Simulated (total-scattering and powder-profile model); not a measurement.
# Thermal motion in the pair distribution function of Mn₂Hg₅

Mn₂Hg₅, tetragonal, space group P4/mbm (No. 127), a = 9.758 Å and c = 2.998 Å. G(r) was computed for neutrons from the same positions with three strengths of thermal motion, and cut at Q = 30 Å⁻¹.

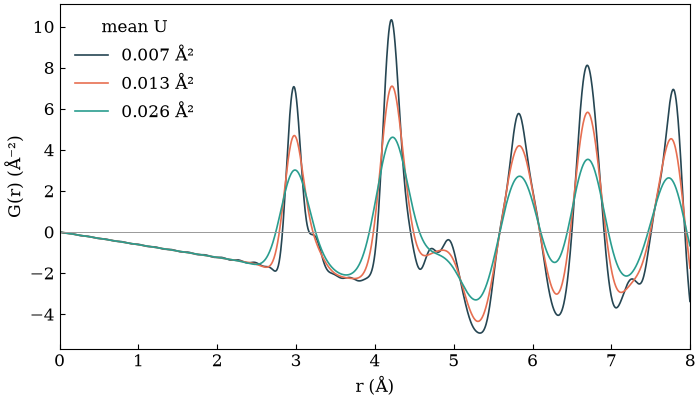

The highest peak shown, at 4.21 Å, sinks from 10.3 to 4.6 Å⁻² as the mean square displacement of the atoms (along one direction) goes from 0.007 to 0.026 Å². A pair's distance spreads by the displacements of both atoms, so its peak has the variance Uᵢ + Uⱼ; the number of pairs, and with it the area, stays. The model lets near neighbours move partly together, which keeps the first peaks sharper than the far ones.
